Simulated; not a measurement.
# Relaxation around B on the Zn site in ZnS

B on the Zn site in ZnS, a crystal with space group F4̄3m: charge state −1, in a supercell of 54 atoms. The atoms were relaxed with r²SCAN.

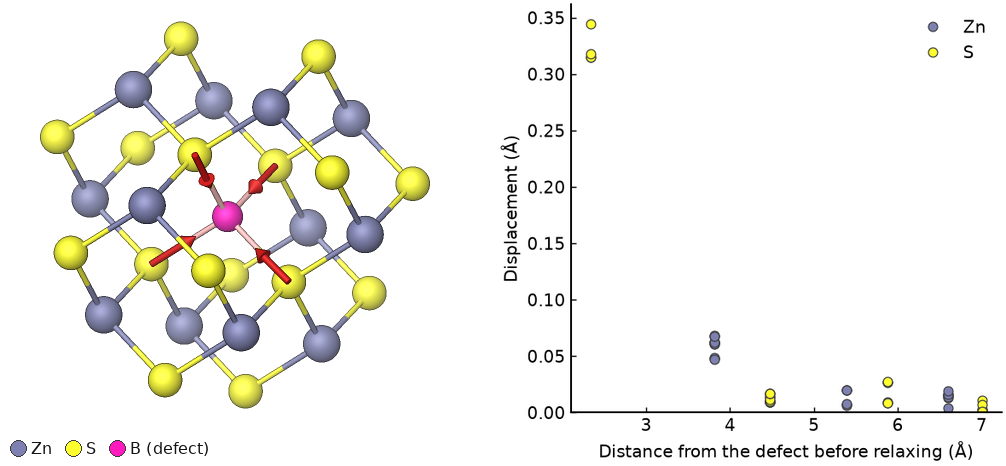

Left: the surroundings of the defect before relaxing, with arrows 4 times as long as the displacements. Right: how far each other atom moves.

The nearest neighbours of the B atom are four S. Their distance from it shrinks from 2.33 to 2.01 Å on average. The largest displacement of another atom is 0.34 Å; beyond 5.7 Å, half the shortest distance between a defect and its periodic image, no atom moves by more than 0.03 Å.

The run (relaxation of atoms, r2SCAN, Zn26BS27, 54 atoms, charge -1, k-mesh 1×1×1, cutoff 500 eV) took 5.3 min on 4 threads of Intel Xeon Platinum 8259CL at 2.50GHz (Skylake/Cascade Lake), shared host.
